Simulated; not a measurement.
**CH₃B (triplet): trial inputs and their diagnosis at a displaced geometry (v1)**

1 input is run for CH₃B (triplet) as typed; the log has to tell whether the result can be used and what must change.

Computed with an electronic-structure code, Gaussian basis. Level: the settings change from run to run.

22 further runs of the same task are left out: 1 for a mislabelled method, 6 that didn't finish, 15 set aside as unsound or not needed.

### Step 1. The system

The geometry is a PBE0/def2-TZVP stationary point (not a proven minimum) with its atoms shifted at random (size 0.040 Å).

5 atoms, charge 0, spin multiplicity 3.

Atoms are counted from 1 here; the program's logs count them from 0.

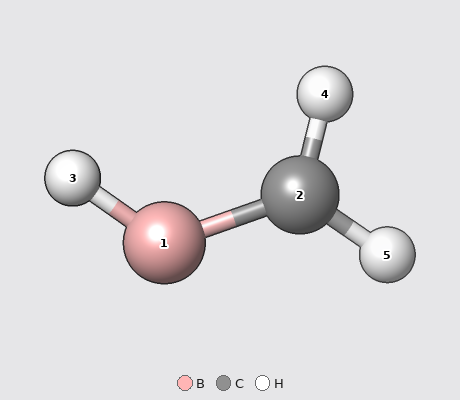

The geometry (boron pink, carbon grey, hydrogen white); atoms are numbered from 1 in the order of the file.

Coordinates:

```xyz
5
CH3B
B     0.00454   -0.16001    0.83297
C     0.00371    0.05958   -0.67068
H     0.05167    0.69367    1.65548
H    -0.05110    1.04937   -1.13618
H    -0.09349   -0.73678   -1.46169
```

### Step 2. Attempt 1

File in.yaml:

```yaml
crystal:
  periodic: [false, false, false]
  atoms:
    - {symbol: B, position_ang: [0.003709, 0.359577, -0.370683]}
    - {symbol: C, position_ang: [0.003709, 0.059577, -0.670683]}
    - {symbol: H, position_ang: [0.051673, 0.693670, 1.655475]}
    - {symbol: H, position_ang: [-0.051104, 1.049372, -1.136180]}
    - {symbol: H, position_ang: [-0.093488, -0.736776, -1.461693]}
basis:
  gaussian: {orbitals: STO-3G}
magnetization: {spin_polarized: false, initial_magnetization: 2}
correlation: {method: sc_nevpt2, electrons: all, active_space: {window: {electrons: 2, orbitals: 4}, states: [{multiplicity: 3, weights: [1, 1]}]}}
accuracy: high
```

On the command line:

```bash
$ dft run in.yaml --threads 1 --pin off --events-out ev --progress --plain --max-ram 2393MiB
```

Log:

```text
Functional definition: HF
  name "HF"
  cite "Fock, Z. Phys. 61, 126 (1930) doi:10.1007/BF01340294"
  parent pbe
  exchange = exact_x
  correlation = 0
209 factors; integrals over basis functions are off by at most 3.3e-8 eV
mean field evaluation 1: about -1522.0350 eV, gradient 1.6e1 eV
mean field evaluation 2: about -1522.1376 eV, gradient 1.6e1 eV
mean field evaluation 4: about -1523.1821 eV, gradient 1.7e0 eV
mean field evaluation 8: about -1523.1745 eV, gradient 7.0e-1 eV
mean field evaluation 16: about -1523.2030 eV, gradient 3.1e-2 eV
mean field evaluation 32: about -1523.1578 eV, gradient 6.0e-1 eV
mean field -1523.20307525 eV, -55.9766805512 hartree, gradient 2.6e-8 eV, S^2 2.000000; 4 other end points of the search recorded, 0 dependent functions left out
reference -1523.20307525 eV, -55.9766805512 hartree; 8, 6 occupied and 5, 7 virtual orbitals, 209 factors
state -1523.03244041 eV, -55.9704098366 hartree
state -1521.99996990 eV, -55.9324672452 hartree
state -1523.03244041 eV, -55.9704098366 hartree; corrected -1524.93951504 eV, -56.0404935367 hartree
state -1521.99996990 eV, -55.9324672452 hartree; corrected -1523.96388151 eV, -56.0046396657 hartree
WARN: 1 active orbitals are nearly empty or full. The corrections depend on them more than the energy does, and are more stable in an active space without them
Total energy: -1524.45169828 eV, -56.0225666012 hartree
```

Wall time 1.4 s (1 thread of AMD EPYC, shared host).

Diagnosis: The run converged, which proves nothing about the input. One atom lies on top of another. The shortest distance is 0.42 Å, against 1.10 Å in the geometry of step 1. Its energy belongs to another geometry. To mend it, restore its position.

### Step 3. Summary

| attempt | level | ended | cause | time |
| --- | --- | --- | --- | --- |
| 1 | NEVPT2(2,4)/STO-3G | converged | one atom lies on top of another | 1.4 s |

1 converged. The input that converges on a wrong geometry or spin is the dangerous one: no error points at it, so geometry and ⟨S²⟩ have to be checked.
